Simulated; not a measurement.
**C3H3BCl2O2: single points with varied inputs**

How do the results and run time of C3H3BCl2O2 respond when the settings are drawn wide?

The runs use an electronic-structure code, Gaussian basis; the settings change from run to run.

**1. The relaxed structure**

The geometry comes from an earlier relaxation with PBE0-D4 in a triple-zeta def2 set; it is a stationary point, not always the lowest conformer.

SMILES `Cl[B-]1(Cl)OC=CC=[O+]1`, 11 atoms, charge 0, spin multiplicity 1.

Atoms are counted from 1 here; the program's logs count them from 0.

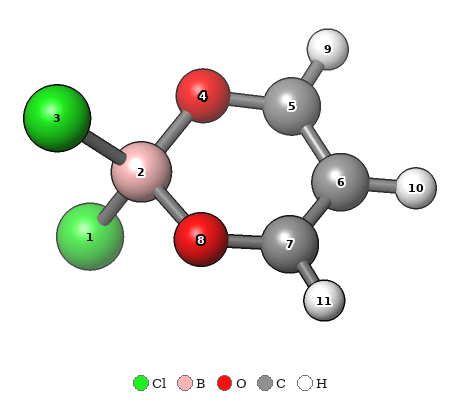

The structure; chlorine green, boron pink, oxygen red, carbon grey, hydrogen white; atoms are numbered from 1 in the order of the file.

**2. B2PLYP/aug-cc-pVDZ**

This run has density fitting with cc-pVTZ-jkfit.

Input file in.yaml:

```yaml
crystal:
  periodic: [false, false, false]
  atoms:
    - {symbol: Cl, position_ang: [-1.002715, -1.572481, 1.963815]}
    - {symbol: B, position_ang: [0.425080, -0.751844, 1.181612]}
    - {symbol: Cl, position_ang: [2.008102, -1.027660, 2.006463]}
    - {symbol: O, position_ang: [0.147285, 0.726406, 1.159785]}
    - {symbol: C, position_ang: [-0.314761, 1.302857, 0.123363]}
    - {symbol: C, position_ang: [-0.457205, 0.680349, -1.102631]}
    - {symbol: C, position_ang: [0.048559, -0.601560, -1.211023]}
    - {symbol: O, position_ang: [0.526159, -1.258576, -0.231126]}
    - {symbol: H, position_ang: [-0.566145, 2.353700, 0.260592]}
    - {symbol: H, position_ang: [-0.845306, 1.207070, -1.959996]}
    - {symbol: H, position_ang: [0.096247, -1.115261, -2.170255]}
basis:
  gaussian: {orbitals: aug-cc-pVDZ, fitting: {mean_field: cc-pVTZ-jkfit}}
hamiltonian: {xc: {name: B2PLYP}}
```

Command:

```console
> dft run in.yaml --threads 4 --pin off --events-out ev --progress --plain --max-ram 11315MiB
```

The log of the run:

```text
Functional definition: B2PLYP
  name "B2PLYP"
  cite "Grimme, J. Chem. Phys. 124, 034108 (2006) doi:10.1063/1.2148954"
  cite "Becke, Phys. Rev. A 38, 3098 (1988) doi:10.1103/PhysRevA.38.3098"
  cite "Lee, Yang & Parr, Phys. Rev. B 37, 785 (1988) doi:10.1103/PhysRevB.37.785"
  parameter a = 0.53
  parameter c = 0.27
  exchange = (1 - a)*b88_x + a*exact_x
  correlation = (1 - c)*lyp_c + c*(mp2_os + mp2_ss)
806 factors; integrals over basis functions are off by at most 2.2e-1 eV
mean field evaluation 1: about -32949.9435 eV, gradient 4.8e1 eV
mean field evaluation 2: about -32949.9435 eV, gradient 4.8e1 eV
mean field evaluation 4: about -32954.4942 eV, gradient 8.4e0 eV
mean field evaluation 8: about -32954.6340 eV, gradient 9.3e-2 eV
mean field evaluation 16: about -32954.6340 eV, gradient 1.6e-5 eV
mean field -32954.63398860 eV, -1211.0604616278 hartree, gradient 4.4e-6 eV, S^2 0.000000; 0 other end points of the search recorded, 0 dependent functions left out
16 core orbitals not correlated: weight in the atoms' cores, before any rotation towards them, 1.000 or more for the frozen orbitals, at most 0.000 for the correlated occupied ones
reference -32954.63420376 eV, -1211.0604695350 hartree; 22, 22 occupied and 181, 181 virtual orbitals, 806 factors
second order -38.99230117 eV of doubles, -0.00000000 eV of singles
Total energy: -32965.16212508 eV, -1211.4473635072 hartree
```

It took 8.5 s on 4 threads of Arm Neoverse V1, shared host.

**3. r2SCAN0/STO-3G**

This run has unrestricted orbitals, finite nuclei, the search for lower states set to off.

Changes to in.yaml since step 2:

```diff
@@ -15,3 +15,6 @@
 basis:
-  gaussian: {orbitals: aug-cc-pVDZ, fitting: {mean_field: cc-pVTZ-jkfit}}
-hamiltonian: {xc: {name: B2PLYP}}
+  gaussian: {orbitals: STO-3G, nuclear_model: gaussian}
+magnetization: {spin_polarized: true, initial_magnetization: 0}
+hamiltonian: {xc: {name: r2SCAN0}}
+scf: {lower_state_search: off}
+output: {forces: true}
```

The command is unchanged.

The log of the run:

```text
Functional definition: r2SCAN0
  name "r2SCAN0"
  cite "Bursch, Neugebauer, Ehlert & Grimme, J. Chem. Phys. 156, 134105 (2022) doi:10.1063/5.0086040"
  cite "Furness, Kaplan, Ning, Perdew & Sun, J. Phys. Chem. Lett. 11, 8208 (2020) doi:10.1021/acs.jpclett.0c02405"
  cite "Furness, Kaplan, Ning, Perdew & Sun, J. Phys. Chem. Lett. 11, 9248 (2020) doi:10.1021/acs.jpclett.0c03077"
  parent r2scan
  parameter a = 0.25
  parameter k0 = 0.174
  parameter k1 = 0.065
  parameter a1 = 4.9479
  exchange = (1 - a)*r2scan_x(k0 = k0, k1 = k1, a1 = a1) + a*exact_x
  correlation = r2scan_c
these checks for a lower state are left out or cut short: stability, starts, cluster_reference, orbital_swaps, neighbouring_geometries, increment
679 factors; integrals over basis functions are off by at most 4.1e-5 eV
mean field evaluation 1: about -32596.6704 eV, gradient 2.0e1 eV
mean field evaluation 2: about -32597.5707 eV, gradient 1.9e1 eV
mean field evaluation 4: about -32599.7154 eV, gradient 1.2e0 eV
mean field evaluation 8: about -32599.7055 eV, gradient 3.3e-3 eV
mean field evaluation 16: about -32599.7055 eV, gradient 3.2e-6 eV
mean field -32599.70548519 eV, -1198.0170797066 hartree, gradient 3.2e-6 eV, S^2 0.000000; 0 other end points of the search recorded, 0 dependent functions left out
the calculation of the forces begins
reference -32599.70548996 eV, -1198.0170798820 hartree; 38, 38 occupied and 13, 13 virtual orbitals, 679 factors
Total energy: -32599.70548996 eV, -1198.0170798820 hartree
Atom 0 at    -1.002715    -1.572481     1.963815 Å, force    -0.628051    -0.318909     0.284171 eV/Å
Atom 1 at     0.425080    -0.751844     1.181612 Å, force    -0.100968     0.423817    -0.632062 eV/Å
Atom 2 at     2.008102    -1.027660     2.006463 Å, force     0.758895    -0.077736     0.317536 eV/Å
Atom 3 at     0.147285     0.726406     1.159785 Å, force     1.119550    -1.119406     3.034997 eV/Å
Atom 4 at    -0.314761     1.302857     0.123363 Å, force    -0.862005     1.062776    -1.669419 eV/Å
Atom 5 at    -0.457205     0.680349    -1.102631 Å, force    -0.478442     0.595670    -0.979446 eV/Å
Atom 6 at     0.048559    -0.601560    -1.211023 Å, force    -0.843687     0.988297    -1.722407 eV/Å
Atom 7 at     0.526159    -1.258576    -0.231126 Å, force     1.317456    -2.158690     2.306532 eV/Å
Atom 8 at    -0.566145     2.353700     0.260592 Å, force    -0.187805     0.757547    -0.002027 eV/Å
Atom 9 at    -0.845306     1.207070    -1.959996 Å, force    -0.103478     0.126804    -0.209326 eV/Å
Atom 10 at     0.096247    -1.115261    -2.170255 Å, force     0.008536    -0.280170    -0.728547 eV/Å
Dipole moment:    -0.286337     0.786588    -1.200549 e Å
Checks for a lower state left out: stability, starts, cluster_reference, orbital_swaps, neighbouring_geometries, increment
```

It took 2.5 s on 4 threads of Arm Neoverse V1, shared host.

Largest force 3.423 eV/Å, dipole 7.03 D, ⟨S²⟩ 0.000.

**4. PBEsol/ANO-RCC-VTZP**

Set apart from the defaults: atoms shaken by 0.03 Å, finite nuclei, a point charge of 0.50 e beside it.

Input file in.yaml:

```yaml
crystal:
  periodic: [false, false, false]
  atoms:
    - {symbol: Cl, position_ang: [-1.078314, -1.555974, 1.970436]}
    - {symbol: B, position_ang: [0.396443, -0.742915, 1.178334]}
    - {symbol: Cl, position_ang: [2.016787, -1.051984, 2.024235]}
    - {symbol: O, position_ang: [0.142473, 0.730033, 1.152104]}
    - {symbol: C, position_ang: [-0.303476, 1.315531, 0.123350]}
    - {symbol: C, position_ang: [-0.424408, 0.672216, -1.154538]}
    - {symbol: C, position_ang: [0.028546, -0.591392, -1.192007]}
    - {symbol: O, position_ang: [0.544217, -1.303169, -0.228567]}
    - {symbol: H, position_ang: [-0.559170, 2.298961, 0.237777]}
    - {symbol: H, position_ang: [-0.781047, 1.183627, -1.936407]}
    - {symbol: H, position_ang: [0.119898, -1.136545, -2.147454]}
basis:
  gaussian: {orbitals: ANO-RCC-VTZP, nuclear_model: gaussian, point_charges: [{charge: 0.50, position_ang: [5.337, 0.449, -0.766]}]}
hamiltonian: {xc: {name: PBEsol}}
```

The command is unchanged.

The log of the run:

```text
Functional definition: PBEsol
  name "PBEsol"
  cite "Perdew et al., Phys. Rev. Lett. 100, 136406 (2008) doi:10.1103/PhysRevLett.100.136406"
  cite "Perdew, Burke & Ernzerhof, Phys. Rev. Lett. 77, 3865 (1996) doi:10.1103/PhysRevLett.77.3865"
  parent pbesol
  exchange = pbesol_x
  correlation = pbesol_c
2144 factors; their error is unknown
mean field evaluation 1: about -32969.0505 eV, gradient 6.5e1 eV
mean field evaluation 2: about -32957.2391 eV, gradient 9.8e1 eV
mean field evaluation 4: about -32977.3506 eV, gradient 1.3e1 eV
mean field evaluation 8: about -32977.7365 eV, gradient 2.4e-1 eV
mean field evaluation 16: about -32977.6830 eV, gradient 9.7e-4 eV
mean field -32977.68298167 eV, -1211.9074964998 hartree, gradient 6.2e-5 eV, S^2 0.000000; 0 other end points of the search recorded, 0 dependent functions left out
reference -32977.68304781 eV, -1211.9074989306 hartree; 38, 38 occupied and 252, 252 virtual orbitals, 2144 factors
Total energy: -32977.68304781 eV, -1211.9074989306 hartree
Relativity: scalar
```

It took 10 s on 4 threads of Arm Neoverse V1, shared host; peak memory 0.74 GiB.

**5. SVWN5/6-31G***

Input file in.yaml:

```yaml
crystal:
  periodic: [false, false, false]
  atoms:
    - {symbol: Cl, position_ang: [-1.002715, -1.572481, 1.963815]}
    - {symbol: B, position_ang: [0.425080, -0.751844, 1.181612]}
    - {symbol: Cl, position_ang: [2.008102, -1.027660, 2.006463]}
    - {symbol: O, position_ang: [0.147285, 0.726406, 1.159785]}
    - {symbol: C, position_ang: [-0.314761, 1.302857, 0.123363]}
    - {symbol: C, position_ang: [-0.457205, 0.680349, -1.102631]}
    - {symbol: C, position_ang: [0.048559, -0.601560, -1.211023]}
    - {symbol: O, position_ang: [0.526159, -1.258576, -0.231126]}
    - {symbol: H, position_ang: [-0.566145, 2.353700, 0.260592]}
    - {symbol: H, position_ang: [-0.845306, 1.207070, -1.959996]}
    - {symbol: H, position_ang: [0.096247, -1.115261, -2.170255]}
basis:
  gaussian: {orbitals: "6-31G*"}
hamiltonian: {xc: {name: SVWN5}}
output: {forces: true}
```

Launched as before.

The log of the run:

```text
Functional definition: SVWN5
  name "SVWN5"
  cite "Dirac, Proc. Camb. Phil. Soc. 26, 376 (1930) doi:10.1017/S0305004100016108"
  cite "Slater, Phys. Rev. 81, 385 (1951) doi:10.1103/PhysRev.81.385"
  cite "Vosko, Wilk & Nusair, Can. J. Phys. 58, 1200 (1980) doi:10.1139/p80-159"
  exchange = slater_x
  correlation = vwn5_c
1482 factors; their error is unknown
mean field evaluation 1: about -32826.6966 eV, gradient 5.4e1 eV
mean field evaluation 2: about -32819.8130 eV, gradient 8.2e1 eV
mean field evaluation 4: about -32832.6222 eV, gradient 6.3e0 eV
mean field evaluation 8: about -32832.7111 eV, gradient 1.8e-1 eV
mean field evaluation 16: about -32832.6148 eV, gradient 2.2e-3 eV
mean field -32832.61476013 eV, -1206.5763376893 hartree, gradient 5.0e-5 eV, S^2 0.000000; 0 other end points of the search recorded, 0 dependent functions left out
the calculation of the forces begins
reference -32832.61478565 eV, -1206.5763386271 hartree; 38, 38 occupied and 96, 96 virtual orbitals, 1482 factors
Total energy: -32832.61478565 eV, -1206.5763386271 hartree
Atom 0 at    -1.002715    -1.572481     1.963815 Å, force     0.089193     0.094966    -0.111098 eV/Å
Atom 1 at     0.425080    -0.751844     1.181612 Å, force     0.007719     0.053620    -0.074231 eV/Å
Atom 2 at     2.008102    -1.027660     2.006463 Å, force    -0.082046     0.052386    -0.097200 eV/Å
Atom 3 at     0.147285     0.726406     1.159785 Å, force     0.254215    -0.532660     0.634044 eV/Å
Atom 4 at    -0.314761     1.302857     0.123363 Å, force    -0.125177    -0.013737    -0.450614 eV/Å
Atom 5 at    -0.457205     0.680349    -1.102631 Å, force     0.072355    -0.144890     0.227172 eV/Å
Atom 6 at     0.048559    -0.601560    -1.211023 Å, force    -0.197754     0.387438    -0.170574 eV/Å
Atom 7 at     0.526159    -1.258576    -0.231126 Å, force     0.219251    -0.353827     0.759513 eV/Å
Atom 8 at    -0.566145     2.353700     0.260592 Å, force    -0.097364     0.462055     0.084396 eV/Å
Atom 9 at    -0.845306     1.207070    -1.959996 Å, force    -0.176547     0.239960    -0.390664 eV/Å
Atom 10 at     0.096247    -1.115261    -2.170255 Å, force     0.036155    -0.245312    -0.410744 eV/Å
Dipole moment:    -0.323010     0.721125    -1.117123 e Å
```

Run time: 1.4 s. Hardware: 4 threads of Arm Neoverse V1, shared host.

Largest force 0.866 eV/Å, dipole 6.57 D.

[end of part 1 of 2]
